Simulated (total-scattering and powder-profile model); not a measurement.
# BaPbO₃: G(r) from the crystal structure

BaPbO₃ (space group Imma, No. 74), with a = 6.007 Å, b = 8.476 Å and c = 6.063 Å. Total scattering of neutrons by this structure would give the G(r) below, computed and cut at Q = 25 Å⁻¹.

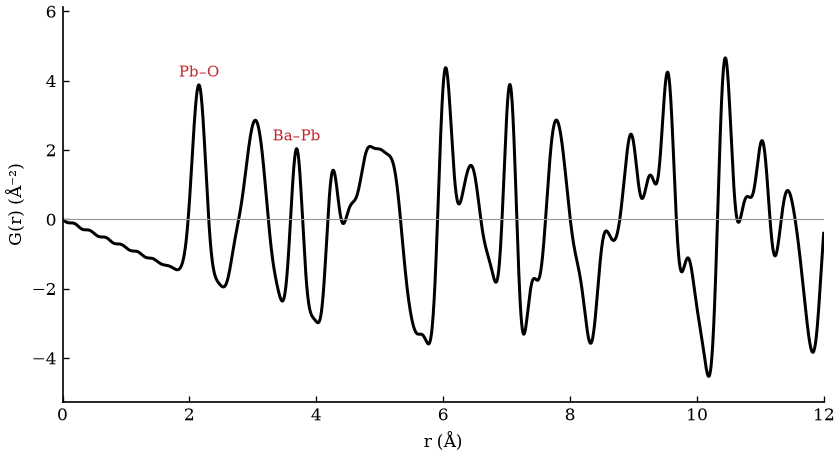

Pb–O pairs make the first peak, at 2.15 Å. In the structure Pb has six O neighbours at 2.15 Å. Next come Ba–O pairs at 2.72 to 2.82 Å. Below the first distance there are no pairs, so G(r) falls along −4πρ₀r, here with ρ₀ = 0.065 atoms/Å³; the ripples on that line and between the peaks come from the cut at Q = 25 Å⁻¹.

| pair | distance (Å) | neighbours per first atom |
| --- | --- | --- |
| Pb–O | 2.15 | 6 |
| Ba–O | 2.72 to 2.82 | 5 |
| O–O | 3.00 to 3.08 | 8 |
| Ba–O | 3.02 | 2 |
| Ba–O | 3.21 | 4 |
| Ba–O | 3.34 | 1 |
| Ba–Pb | 3.68 to 3.72 | 8 |
